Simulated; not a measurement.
Geometry relaxation, with input and output: Ta$_{3}$Si

- system: Ta$_{3}$Si (slab, 4 atoms in the cell)
- method: DFT PBE, scalar-relativistic, plane waves, PAW, PAW set soft_1, no spin polarisation

The structure derives from an entry of the Crystallography Open Database. The input holds or restrains some coordinates. Forces given for the steps count only the free coordinates. Figures and captions count atoms from 1; the log counts them from 0 in places.

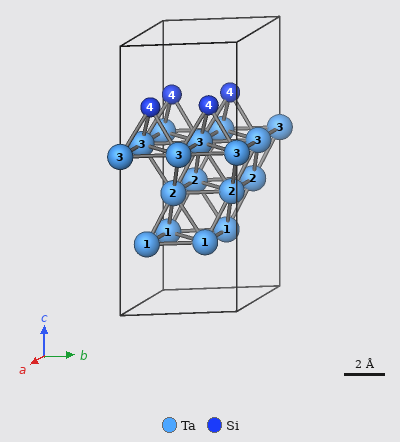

Figure 1. The starting structure (ball-and-stick view of the 2 × 2 repeat of the cell, with the vacuum cut short, seen slightly off an axis; atoms are numbered from 1 in the order of the input). An atom can appear more than once, as a periodic image.

**Input**
```yaml
crystal:
  lattice:
    - [2.9861803524, 0.0, 0.0]
    - [-1.4930901762, 2.5861080454, 0.0]
    - [0.0, 0.0, 20.3075821371]
  atoms:
    - { symbol: Ta, position: [0.6666666667, 0.3333333333, 0.1969707655] }
    - { symbol: Ta, position: [0.3333333333, 0.6666666667, 0.3153261451] }
    - { symbol: Ta, position: [0.0, 0.0, 0.433709049] }
    - { symbol: Si, position: [0.5, 0.3333333333, 0.5425897897] }
basis:
  ecutwfc: 420
kpoints:
  mp_grid: { grid: [9, 9, 1] }
hamiltonian:
  xc: pbe
  pseudopotentials: { kind: paw, paw: { folder: soft_1 } }
scf:
  occupations: { method: gaussian, width: 0.1 }
output:
  forces: true
  eigenvalues: true
relax:
  adjacent_minimum: "off"
  f_tol: 0.025
  max_steps: 16
  constraints: [{ sites: [0, 1, 2] }, { sites: [3], fix: xy }]
efield:
  axis: 3
  dipole_correction: true
  ramp_width: 0.04
```

Machine: 1 thread of Intel Xeon @ 2.50GHz (Skylake/Cascade Lake), 32 GiB of memory available, shared host.

Command:
```bash
dft run input.yaml --threads 1 --pin off --max-ram 3072MiB --backend cpu --events-out ev --progress --plain --runs-dir out
```

**The program's output**
```
Engine: dft, x86_64-unknown-linux-gnu
Pseudopotentials: kind: paw
Pseudopotential: Ta, paw, valence charge 13, recommended cutoff 420 eV (normal), [file]
Pseudopotential: Si, paw, valence charge 4, recommended cutoff 420 eV (normal), [file]
Functional definition: PBE
  parameter kappa = 0.804
  parameter beta = 0.06672455060314922
  exchange = pbe_x(kappa = kappa, mu = beta*pi^2/3)
  correlation = pbe_c(beta = beta)
Crystal: 4 atoms, lattice volume = 156.827 Å³
Basis set: ecut = 420 eV, 2983 PW (Γ), exchange–correlation on 40×40×288 points (8 copies of the dense FFT grid, shifted against one another)
Bands: 26, of which v1, the nominal top of the filled ones, is band 22 counted from 1 (21 counted from 0)
Symmetry: 1 space group operations
Space group: P1 (ITA 1), of the structure as read, at distance tolerance 5.4e-5 Å
k-points: 41 of 81 (time reversal used)
Non-local potential: Ta, projectors of the file, l = 0: 3, l = 1: 2, l = 2: 2, l = 3: 1
Non-local potential: Si, projectors of the file, l = 0: 2, l = 1: 2, l = 2: 1
PAW form: soft (Blöchl's): semilocal exchange-correlation on the pseudo side does not see the compensation charge
PAW one-centre angular grid: Ta, 590 points (default); XC on 64 Gauss nodes
PAW one-centre angular grid: Si, 110 points (default); XC on 64 Gauss nodes
Initial density: superposition of atomic densities (neutral atoms: chi_scale 0, normalization atom)
Initial wavefunctions: pseudopotential atomic-orbital guess
Functional: x = pbe(κ = 0.804, μ = 0.2195149727645171), c = pbe(β = 0.06672455060314922)
SCF iter   1: F=—  HF=-30434.551697 eV  |F-HF|=—  |Δ(HF+E_count)|=         —  Δρ=3.75e-2  dr2=2.80e1  ethr=3.10e-3  p=-0.000 e·Å  D=-3.77e-6 V/Å  ΔV_dip=0.00 eV  dr2_dipole=1.38e-1  V_vac-E_F(+/−)=6.97/6.97 eV  ⟨swp⟩=8.1  Hψ=5649  notcnv=0
efield: sawtooth ramp at fractional position 0.8498 (placed from the atoms, in the widest stretch of the axis that holds none; the zero of the levels goes with the place), width 0.0400; the density the first Hamiltonian is built on has a dipole p = -0.000 e·Å; the dipole correction subtracts the counter field D = -3.77e-6 V/Å, which shifts the + side's vacuum level by +0.00 eV against the − side's; the planar-averaged density in the ramp window peaks in size at 5.1e-6 e/Å³
preconditioner: auto → LDOS  [metal: Δε(μ)=0.012 eV  Ē_g=4.166 eV  σ=0.100 eV  W_gap=0.07  n_scr=14 (ndim 8)  ℏωp=12.9 eV  f_vac=0.447  D(μ)=7.90/eV (n_scr^D=84)  β→1.0]
SCF iter   2: F=—  HF=-30433.017473 eV  |F-HF|=—  |Δ(HF+E_count)|=    1.53e0  Δρ=1.96e-2  dr2=3.04e0  ethr=3.10e-3  p=-0.081 e·Å  D=-9.33e-2 V/Å  ΔV_dip=1.89 eV  dr2_dipole=2.19e0  V_vac-E_F(+/−)=5.74/3.85 eV  ⟨swp⟩=3.4  Hψ=2520  notcnv=0
SCF iter   3: F=—  HF=-30432.913314 eV  |F-HF|=—  |Δ(HF+E_count)|=   1.04e-1  Δρ=6.87e-3  dr2=6.27e-1  ethr=3.10e-3  p=-0.032 e·Å  D=-3.75e-2 V/Å  ΔV_dip=0.76 eV  dr2_dipole=1.59e-1  V_vac-E_F(+/−)=5.52/4.76 eV  ⟨swp⟩=3.0  Hψ=2056  notcnv=0
SCF iter   4: F=—  HF=-30432.888818 eV  |F-HF|=—  |Δ(HF+E_count)|=   2.45e-2  Δρ=3.27e-3  dr2=8.46e-2  ethr=1.46e-3  p=-0.033 e·Å  D=-3.75e-2 V/Å  ΔV_dip=0.76 eV  dr2_dipole=3.70e-2  V_vac-E_F(+/−)=5.23/4.46 eV  ⟨swp⟩=2.2  Hψ=1772  notcnv=0
SCF iter   5: F=—  HF=-30432.879521 eV  |F-HF|=—  |Δ(HF+E_count)|=   9.30e-3  Δρ=9.37e-4  dr2=3.45e-3  ethr=1.97e-4  p=-0.028 e·Å  D=-3.19e-2 V/Å  ΔV_dip=0.65 eV  dr2_dipole=1.60e-3  V_vac-E_F(+/−)=5.16/4.51 eV  ⟨swp⟩=2.1  Hψ=1578  notcnv=0
SCF iter   6: F=—  HF=-30432.878976 eV  |F-HF|=—  |Δ(HF+E_count)|=   5.45e-4  Δρ=3.39e-4  dr2=5.13e-4  ethr=8.03e-6  p=-0.026 e·Å  D=-3.02e-2 V/Å  ΔV_dip=0.61 eV  dr2_dipole=2.52e-5  V_vac-E_F(+/−)=5.13/4.52 eV  ⟨swp⟩=2.9  Hψ=2108  notcnv=0
SCF iter   7: F=—  HF=-30432.879007 eV  |F-HF|=—  |Δ(HF+E_count)|=   3.06e-5  Δρ=1.32e-4  dr2=6.40e-5  ethr=1.19e-6  p=-0.026 e·Å  D=-2.97e-2 V/Å  ΔV_dip=0.60 eV  dr2_dipole=3.87e-5  V_vac-E_F(+/−)=5.12/4.52 eV  ⟨swp⟩=1.5  Hψ=1110  notcnv=0
SCF iter   8: F=-30432.879018 eV  HF=-30432.879021 eV  |F-HF|=3.21e-6  |Δ(HF+E_count)|=   1.43e-5  Δρ=3.81e-5  dr2=3.93e-6  ethr=3.63e-8  p=-0.025 e·Å  D=-2.94e-2 V/Å  ΔV_dip=0.60 eV  dr2_dipole=2.46e-6  V_vac-E_F(+/−)=5.12/4.52 eV  ⟨swp⟩=11.2  Hψ=5609  notcnv=0
SCF 1 converged in 8 iterations: F = -30432.879018 eV  dr2 = 3.93e-6
  greatest PAW one-centre occupation: 0.999 electrons in one spin orbital (limit 2), on the Ta atom at site 1 (counted from 0), in its partial waves of l = 0
relax step   1: F+E_penalty+E_count = -30432.87901788 eV  Δ(F+E_penalty+E_count) = +0.000e0 eV  max|allowed force component| = 1.644e-1 eV/Å  Δτ_max = 0.0000 Å  (8 SCF iters, dr2 threshold 1.56e-5 eV, accepted)
Initial density: handed on by an earlier stage of this run
Initial wavefunctions: those handed on with the density
iter 1 solved again at ethr=1.92e-4 eV; its pass at ethr=3.10e-3 eV (dr2=8.27e-2 eV) is discarded
SCF iter   1: F=—  HF=-30432.883275 eV  |F-HF|=—  |Δ(HF+E_count)|=         —  Δρ=1.60e-3  dr2=7.83e-2  ethr=1.92e-4  p=-0.025 e·Å  D=-2.94e-2 V/Å  ΔV_dip=0.60 eV  dr2_dipole=3.38e-2  V_vac-E_F(+/−)=5.10/4.50 eV  ⟨swp⟩=1.0  Hψ=3295  notcnv=0
efield: sawtooth ramp at fractional position 0.8498 (handed on by an earlier solve), width 0.0400; the density the first Hamiltonian is built on has a dipole p = -0.025 e·Å; the dipole correction subtracts the counter field D = -2.94e-2 V/Å, which shifts the + side's vacuum level by +0.60 eV against the − side's; the planar-averaged density in the ramp window peaks in size at 8.2e-6 e/Å³
preconditioner: auto → LDOS  [metal: Δε(μ)=0.034 eV  Ē_g=3.886 eV  σ=0.100 eV  W_gap=0.19  n_scr=14 (ndim 8)  ℏωp=12.9 eV  f_vac=0.457  D(μ)=5.08/eV (n_scr^D=14)  β→1.0]
SCF iter   2: F=—  HF=-30432.881393 eV  |F-HF|=—  |Δ(HF+E_count)|=   1.88e-3  Δρ=5.34e-4  dr2=9.94e-4  ethr=1.82e-4  p=-0.025 e·Å  D=-2.88e-2 V/Å  ΔV_dip=0.59 eV  dr2_dipole=1.64e-4  V_vac-E_F(+/−)=5.10/4.52 eV  ⟨swp⟩=1.1  Hψ=1072  notcnv=0
SCF iter   3: F=—  HF=-30432.881184 eV  |F-HF|=—  |Δ(HF+E_count)|=   2.09e-4  Δρ=1.91e-4  dr2=2.35e-4  ethr=2.31e-6  p=-0.025 e·Å  D=-2.84e-2 V/Å  ΔV_dip=0.58 eV  dr2_dipole=1.29e-5  V_vac-E_F(+/−)=5.09/4.52 eV  ⟨swp⟩=3.6  Hψ=2153  notcnv=0
SCF iter   4: F=—  HF=-30432.881151 eV  |F-HF|=—  |Δ(HF+E_count)|=   3.22e-5  Δρ=4.70e-5  dr2=1.86e-5  ethr=5.48e-7  p=-0.025 e·Å  D=-2.86e-2 V/Å  ΔV_dip=0.58 eV  dr2_dipole=3.19e-6  V_vac-E_F(+/−)=5.10/4.52 eV  ⟨swp⟩=2.1  Hψ=1478  notcnv=0
SCF iter   5: F=-30432.881153 eV  HF=-30432.881153 eV  |F-HF|=1.86e-7  |Δ(HF+E_count)|=   2.11e-6  Δρ=1.21e-5  dr2=4.65e-7  ethr=3.93e-9  p=-0.025 e·Å  D=-2.87e-2 V/Å  ΔV_dip=0.58 eV  dr2_dipole=1.10e-7  V_vac-E_F(+/−)=5.10/4.52 eV  ⟨swp⟩=9.5  Hψ=5699  notcnv=0
SCF 2 converged in 5 iterations: F = -30432.881153 eV  dr2 = 4.65e-7
relax step   2: F+E_penalty+E_count = -30432.88115321 eV  Δ(F+E_penalty+E_count) = -2.135e-3 eV  max|allowed force component| = 5.592e-2 eV/Å  Δτ_max = 0.0409 Å  (5 SCF iters, dr2 threshold 1.69e-6 eV, accepted)
SCF iter   1: F=—  HF=-30432.881582 eV  |F-HF|=—  |Δ(HF+E_count)|=         —  Δρ=4.35e-4  dr2=5.96e-3  ethr=1.35e-4  p=-0.025 e·Å  D=-2.87e-2 V/Å  ΔV_dip=0.58 eV  dr2_dipole=2.72e-3  V_vac-E_F(+/−)=5.10/4.52 eV  ⟨swp⟩=1.4  Hψ=1759  notcnv=0
efield: sawtooth ramp at fractional position 0.8498 (handed on by an earlier solve), width 0.0400; the density the first Hamiltonian is built on has a dipole p = -0.025 e·Å; the dipole correction subtracts the counter field D = -2.87e-2 V/Å, which shifts the + side's vacuum level by +0.58 eV against the − side's; the planar-averaged density in the ramp window peaks in size at 8.1e-6 e/Å³
preconditioner: auto → LDOS  [metal: Δε(μ)=0.021 eV  Ē_g=3.892 eV  σ=0.100 eV  W_gap=0.12  n_scr=14 (ndim 8)  ℏωp=12.9 eV  f_vac=0.458  D(μ)=5.33/eV (n_scr^D=34)  β→1.0]
SCF iter   2: F=—  HF=-30432.881472 eV  |F-HF|=—  |Δ(HF+E_count)|=   1.10e-4  Δρ=1.33e-4  dr2=4.24e-5  ethr=1.39e-5  p=-0.025 e·Å  D=-2.90e-2 V/Å  ΔV_dip=0.59 eV  dr2_dipole=5.03e-8  V_vac-E_F(+/−)=5.11/4.52 eV  ⟨swp⟩=1.0  Hψ=1395  notcnv=0
SCF iter   3: F=—  HF=-30432.881463 eV  |F-HF|=—  |Δ(HF+E_count)|=   9.62e-6  Δρ=6.52e-5  dr2=2.28e-5  ethr=9.85e-8  p=-0.025 e·Å  D=-2.91e-2 V/Å  ΔV_dip=0.59 eV  dr2_dipole=6.09e-7  V_vac-E_F(+/−)=5.11/4.52 eV  ⟨swp⟩=3.0  Hψ=2145  notcnv=0
SCF iter   4: F=—  HF=-30432.881459 eV  |F-HF|=—  |Δ(HF+E_count)|=   3.33e-6  Δρ=2.40e-5  dr2=5.73e-6  ethr=5.31e-8  p=-0.025 e·Å  D=-2.90e-2 V/Å  ΔV_dip=0.59 eV  dr2_dipole=1.07e-6  V_vac-E_F(+/−)=5.11/4.52 eV  ⟨swp⟩=2.2  Hψ=1418  notcnv=0
SCF iter   5: F=—  HF=-30432.881459 eV  |F-HF|=—  |Δ(HF+E_count)|=   2.33e-7  Δρ=5.56e-6  dr2=2.88e-7  ethr=1.33e-8  p=-0.025 e·Å  D=-2.90e-2 V/Å  ΔV_dip=0.59 eV  dr2_dipole=3.94e-8  V_vac-E_F(+/−)=5.11/4.52 eV  ⟨swp⟩=1.7  Hψ=1163  notcnv=0
SCF iter   6: F=-30432.881459 eV  HF=-30432.881459 eV  |F-HF|=3.60e-9  |Δ(HF+E_count)|=   2.87e-9  Δρ=1.25e-6  dr2=5.88e-9  ethr=2.33e-10  p=-0.025 e·Å  D=-2.90e-2 V/Å  ΔV_dip=0.59 eV  dr2_dipole=4.49e-10  V_vac-E_F(+/−)=5.11/4.52 eV  ⟨swp⟩=7.5  Hψ=5181  notcnv=0
SCF 3 converged in 6 iterations: F = -30432.881459 eV  dr2 = 5.88e-9
relax step   3: F+E_penalty+E_count = -30432.88145894 eV  Δ(F+E_penalty+E_count) = -3.057e-4 eV  max|allowed force component| = 1.621e-3 eV/Å  Δτ_max = 0.0112 Å  (6 SCF iters, accepted)
```

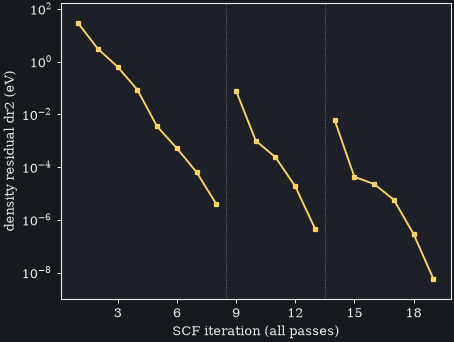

Figure 2. Convergence of the self-consistent field: density residual dr2 against the SCF iteration. The dotted lines part the SCF passes of the relaxation: geometry steps, rejected trials and re-solves on a re-selected basis. The passes take 8, 5 and 6 iterations.

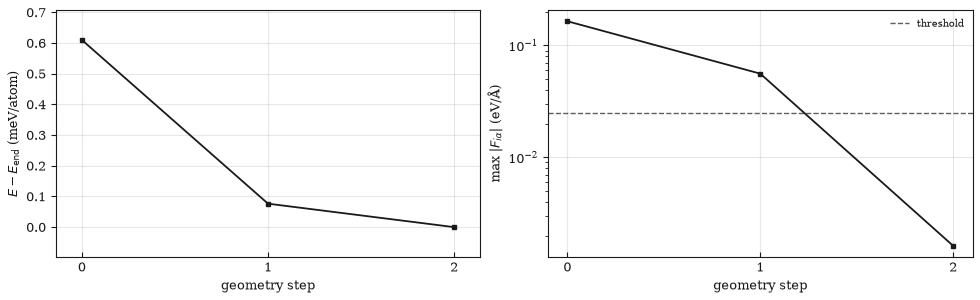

Figure 3. Progress of the restrained relaxation, step by step (the first geometry is step 0 here and step 1 in the log).

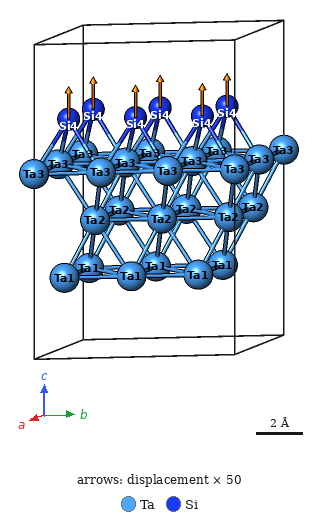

Figure 4. The starting structure with the displacements as orange arrows, magnified 50 times (ball-and-stick view of the 2 × 3 repeat of the cell, with the vacuum cut short, seen slightly off an axis). Over 2 geometry steps the energy falls by 0.6 meV per atom. The largest force component goes from 0.16 to 0.0016 eV/Å. Si4 moves most: 0.030 Å. Ta stays in place. The cell stays as it was. Among the contacts that change: Ta3–Si4 2.573 → 2.599 Å. (Atoms are counted from 1 in the order of the input.)

```
SCF converged after 6 iterations
Free energy (F): -30432.881459 eV
Harris-Foulkes:  -30432.881459 eV  (|F-HF|=3.60e-9)
Internal energy: -30432.855015 eV  (E = F + TS)
E sigma→0 (E₀):  -30432.868237 eV
Entropy (-TS):   -0.026443 eV (-6.611 meV/atom)
Fermi energy:    4.912601 eV
Dipole field:    D = -0.029026 V/Å  (p = -0.025156 e·Å, saw-weighted, corrected)
Work function:   Φ+ = 5.1067 eV   Φ− = 4.5172 eV
Levels:          The Fermi level and band energies are counted from a zero that moves with the ramp; work functions are not
--- Per-component energies (eV) ---
  E_band       = -863.038612
  E_kinetic    = 1211.050448
  E_local      = -28319.609363  (includes V_loc(G=0)·N_el)
  E_nonlocal   = -10.720915
  E_hartree    = 13654.641767
  E_xc         = -1015.792247
  E_vxc        = -742.620102  (∫ρ·V_xc dr)
  E_paw        = -25424.267902  (= ΣΔE_a)
  E_vpaw       = -309.584902  (= ΣTr[D̂ρ^β])
  E_aug_tail   = 0.000316  (compensation charges beyond the density's cutoff)
  E_efield     = 0.000365  (sawtooth field / dipole correction)
  E_vefield    = -0.839973  (∫n·V_field dr)
  E_ewald      = 9471.842517
  E_smearing   = -0.026443  (= −TS)
  E_closure    = -0.000000  (closes the sum)
  Σ components = -30432.881459   (vs F -30432.881459, Δ=0.00e0)
--- Forces (eV/Å), atoms counted from 1 ---
  atom   1  Ta    -0.02523510    -0.01229680    -0.08577719
  atom   2  Ta     0.09074090     0.05004670    -0.36456756
  atom   3  Ta    -0.41896023    -0.32323336     0.44873123
  atom   4  Si     0.35345610     0.28548354     0.00162115
  max |Σ_I F_I| component: 7.63e-6 eV/Å
--- Band table (eV; the first three rows and the last of 41) ---
  k-point 0: bands = ["-62.9160", "-62.7857", "-62.7153", "-29.7523", "-29.4024", "-28.9649", "-28.9631", "-28.9551", "-28.8861", "-28.8838", "-28.8109", "-28.7906", "-5.3750", "-2.5123", "-0.9168", "-0.0016", "3.0289", "4.3064", "4.8800", "5.1561", "5.1812", "5.1936", "5.4412", "5.4501", "5.6552", "5.6821"]
  k-point 1: bands = ["-62.9088", "-62.7785", "-62.7095", "-29.7240", "-29.4019", "-29.0611", "-29.0070", "-28.9898", "-28.9292", "-28.9069", "-28.8800", "-28.8167", "-5.1024", "-2.1065", "-0.5125", "0.4316", "3.1004", "4.0484", "4.4973", "4.7460", "5.0481", "5.2878", "5.4865", "5.5583", "5.7076", "6.0598"]
  k-point 2: bands = ["-62.8907", "-62.7601", "-62.6947", "-29.6558", "-29.4411", "-29.2718", "-29.1980", "-29.0971", "-29.0530", "-28.9611", "-28.9347", "-28.8640", "-4.3172", "-1.0507", "0.4581", "1.4324", "2.9547", "3.3805", "3.7259", "4.3485", "4.4961", "5.0293", "5.6088", "6.0261", "6.5295", "6.6690"]
  k-point 40: bands = ["-62.8598", "-62.7283", "-62.6697", "-29.6935", "-29.6539", "-29.5248", "-29.3857", "-29.2021", "-29.1735", "-29.1082", "-29.0102", "-28.9762", "-2.1873", "0.6724", "1.2152", "1.9092", "2.3337", "2.5983", "3.4116", "3.9979", "4.6494", "4.7859", "5.1548", "5.4930", "6.6952", "7.5502"]
--- Relaxed structure (3 steps of the walk, 3 accepted, 0 SCFs on fresh bases) ---
  F+E_penalty+E_count = -30432.88145894 eV   max|allowed force component| = 1.621e-3 eV/Å
  atoms:
    - { symbol: Ta, position: [0.6666666667, 0.3333333333, 0.19697076550000003] }
    - { symbol: Ta, position: [0.33333333330000003, 0.6666666667000001, 0.3153261451] }
    - { symbol: Ta, position: [0.0, 0.0, 0.433709049] }
    - { symbol: Si, position: [0.5, 0.3333333333, 0.5440557793449211] }
```

**Trajectory as extended XYZ (Å, eV, eV/Å), 3 frames, from step=1 to step=3**
```
4
Lattice="2.9862 0.0000 0.0000 -1.4931 2.5861 0.0000 0.0000 0.0000 20.3076" Properties=species:S:1:pos:R:3:forces:R:3 step=1 energy=-30432.87902
Ta    1.4931    0.8620    4.0000   -0.0276  -0.0120  -0.0755
Ta    0.0000    1.7241    6.4035    0.1012   0.0505  -0.3611
Ta    0.0000    0.0000    8.8076   -0.4587  -0.3468   0.2726
Si    0.9954    0.8620   11.0187    0.3851   0.3083   0.1644
4
Lattice="2.9862 0.0000 0.0000 -1.4931 2.5861 0.0000 0.0000 0.0000 20.3076" Properties=species:S:1:pos:R:3:forces:R:3 step=2 energy=-30432.88115
Ta    1.4931    0.8620    4.0000   -0.0244  -0.0124  -0.0895
Ta    0.0000    1.7241    6.4035    0.0870   0.0499  -0.3652
Ta    0.0000    0.0000    8.8076   -0.4053  -0.3151   0.5105
Si    0.9954    0.8620   11.0596    0.3426   0.2776  -0.0559
4
Lattice="2.9862 0.0000 0.0000 -1.4931 2.5861 0.0000 0.0000 0.0000 20.3076" Properties=species:S:1:pos:R:3:forces:R:3 step=3 energy=-30432.88146
Ta    1.4931    0.8620    4.0000   -0.0252  -0.0123  -0.0858
Ta    0.0000    1.7241    6.4035    0.0907   0.0500  -0.3646
Ta    0.0000    0.0000    8.8076   -0.4190  -0.3232   0.4487
Si    0.9954    0.8620   11.0485    0.3535   0.2855   0.0016
```

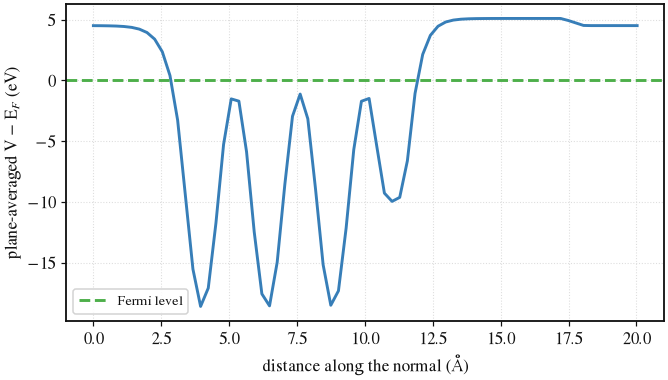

Figure 5. Plane average of the electrostatic potential energy of an electron across the cell, from the Fermi level. The vacuum level lies 5.11 eV above the Fermi level on the upper side and 4.52 eV on the lower.

**Key numbers**

```tsv
quantity	value
outcome	converged under the restraints of the input
electrons treated	43
free energy	−30432.8815 eV
work function, top face	5.11 eV
work function, bottom face	4.52 eV
Fermi energy	4.913 eV
gap on the k-point mesh	none (metallic)
final volume	156.83 Å³
work function (upper face)	5.11 eV
largest force (length of the vector) at the end, held atoms and coordinates included	0.694 eV/Å
wall time	42 s
peak memory	0.5 GiB
```

**Notes**

Spin–orbit coupling is left out, which matters for Ta.
